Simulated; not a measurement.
# Complex band structure of SnClF

SnClF, tetragonal, space group P4/nmm (No. 129); a = 4.055 Å and c = 7.364 Å. The states were computed for this cell by PBE. Shown are waves along the normal of the (001) plane, without any component across it: on the right those that travel, on the left how fast the others decay. Energies count from the highest filled level.

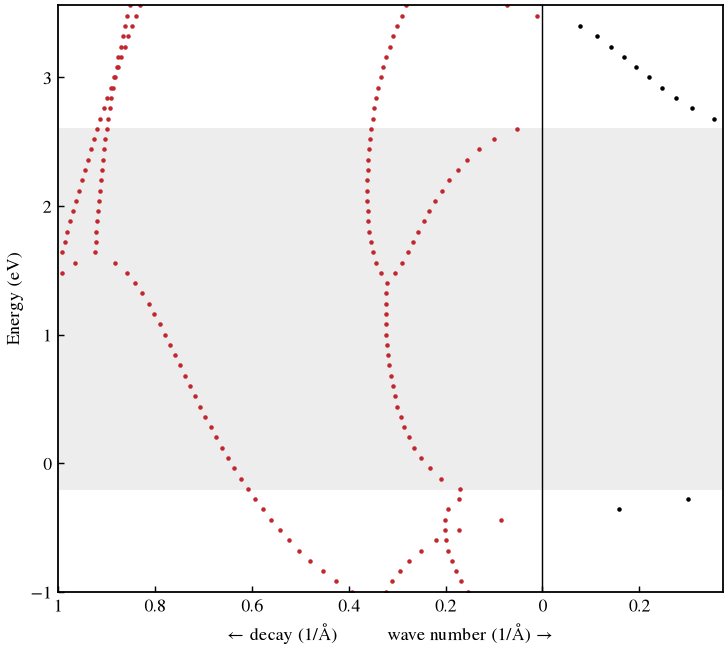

In the shaded range no wave travels along this direction; there every state dies off. The slowest one falls off by a factor e over 3.1 Å where it decays the fastest, 1.4 eV above the lower edge of that range. The chance to tunnel goes with the square of the amplitude: a layer 2.0 nm thick passes of the order of exp(−2 × 0.32 × 20) = 2 × 10⁻⁶ of the waves at that energy. PBE makes the gap too small as a rule, and with it the decay. Whether SnClF takes this structure at room conditions isn't tested here.

Cost of the run (SCF and transmission, PBE, SnClF, 6 atoms, k-mesh 6×6×3, cutoff 420 eV): 37 s of wall time on 2 threads of Arm Neoverse N1, shared host.
